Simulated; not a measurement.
# CsLuMnSe3: the cost of one run

Computed with an electronic-structure code (DFT PBE+U (U_eff = 3.9 eV on Mn 3d), scalar-relativistic, plane waves, PAW, unless a step's input says otherwise).

### 1 The system as given

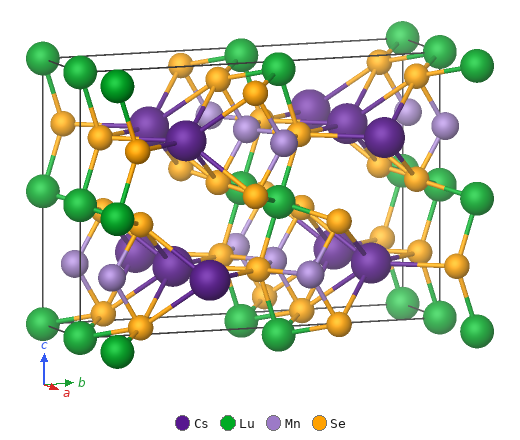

Start, viewed slightly off an axis; caesium purple, lutetium green, manganese light purple, selenium orange. 2×1×1 cells are drawn. Atoms on the faces are drawn again on the opposite ones. The cell drawn here is the conventional one.

As a file:

```cif
data_structure
_symmetry_space_group_name_H-M 'Cmcm'
_symmetry_Int_Tables_number 63
_cell_length_a 4.2820
_cell_length_b 16.1400
_cell_length_c 11.2205
_cell_angle_alpha 90.000
_cell_angle_beta 90.000
_cell_angle_gamma 90.000
_cell_volume 775.46
loop_
_atom_site_label
_atom_site_type_symbol
_atom_site_symmetry_multiplicity
_atom_site_Wyckoff_symbol
_atom_site_fract_x
_atom_site_fract_y
_atom_site_fract_z
_atom_site_occupancy
Cs1 Cs 4 c 0.50000 0.24251 0.25000 1
Lu1 Lu 4 a 0.00000 0.00000 0.00000 1
Mn1 Mn 4 c 0.00000 0.46322 0.25000 1
Se1 Se 8 f 0.00000 0.38373 0.05599 1
Se2 Se 4 c 0.00000 0.05622 0.25000 1
```

Starting moments: Mn 4.81 μB.

### 2 At the starting volume (PBE+U, 4×4×2 mesh)

File input.yaml:

```yaml
crystal:
  lattice:
    - [2.1409997756, -8.0699906565, 0.0]
    - [2.1409997756, 8.0699906565, 0.0]
    - [0.0, 0.0, 11.2205021119]
  atoms:
    - { symbol: Cs, position: [0.2574879449, 0.7425120551, 0.75] }
    - { symbol: Cs, position: [0.7425120551, 0.2574879449, 0.25] }
    - { symbol: Lu, position: [0.0, 0.0, 0.5] }
    - { symbol: Lu, position: [0.0, 0.0, 0.0] }
    - { symbol: Mn, position: [0.5367805255, 0.4632194745, 0.75], spin: 4.81 }
    - { symbol: Mn, position: [0.4632194745, 0.5367805255, 0.25], spin: 4.81 }
    - { symbol: Se, position: [0.6162661426, 0.3837338574, 0.5559941139] }
    - { symbol: Se, position: [0.3837338574, 0.6162661426, 0.0559941139] }
    - { symbol: Se, position: [0.3837338574, 0.6162661426, 0.4440058861] }
    - { symbol: Se, position: [0.6162661426, 0.3837338574, 0.9440058861] }
    - { symbol: Se, position: [0.9437755687, 0.0562244313, 0.75] }
    - { symbol: Se, position: [0.0562244313, 0.9437755687, 0.25] }
basis:
  ecutwfc: 420
kpoints:
  mp_grid: { grid: [4, 4, 2] }
hamiltonian:
  xc: pbe
  hubbard: { sites: [{ species: Mn, l: d, u_eff: 3.9 }] }
scf:
  occupations: { method: gaussian, width: 0.1 }
  lower_state_search: "off"
output:
  forces: true
  stress: true
  eigenvalues: true
  populations: true
magnetization:
  spin_polarized: true
```

Run with:

```bash
$ dft run input.yaml --threads 8 --pin off --max-ram 14336MiB --backend cpu --events-out ev --progress --plain --runs-dir out
```

What time and memory should one allow on 8 threads of AMD EPYC 9R45 (Zen 5), shared host?

About 8.8 s, with a peak of 3 GiB.
